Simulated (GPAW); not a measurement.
# Sn: how losses change with momentum transfer

Sn (space group Fd3̄m, No. 227); a = 6.467 Å. GPAW computed the loss function with PBE in the random-phase approximation, with local fields, on 12 × 12 × 12 k-points and with Lorentzian lines of 0.30 eV full width. Each curve belongs to one momentum that the fast electron hands over, and is widened by a Gaussian of 0.8 eV, much as a spectrometer would do.

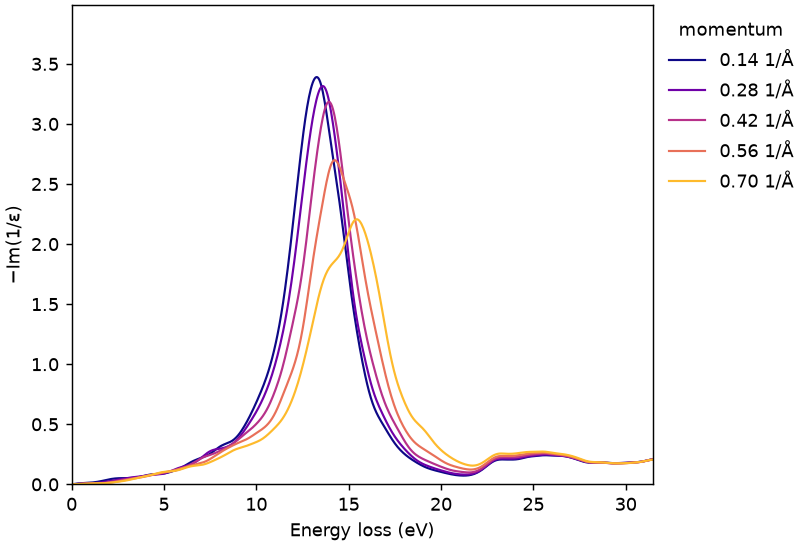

```
momentum (1/Å)  highest point (eV)  its height
          0.14                13.2        3.39
          0.28                13.6        3.32
          0.42                14.0        3.18
          0.56                14.2        2.70
          0.70                15.5        2.21
```

The highest point moves up with momentum, from 13.2 to 15.5 eV. Such a step can come from weight that passes from one maximum to another, rather than from one excitation that shifts. The momentum points along a body diagonal of the cube.

Measured cost of this study's runs, whether or not they are used above (GPAW, PBE, Sn, 2 atoms, cutoff 500 eV), all on 1 thread of Arm Neoverse N1, shared host:

| run | k-mesh | local-field cutoff | wall time |
| --- | --- | --- | --- |
| SCF | 6×6×6 | – | 17 s |
| states at fixed density | 12×12×12 | – | 8.3 min |
| loss spectrum | 12×12×12 | 50 eV | 11 min |

Each time is that of one step. Some steps read the files of earlier runs, which need not all be listed here.
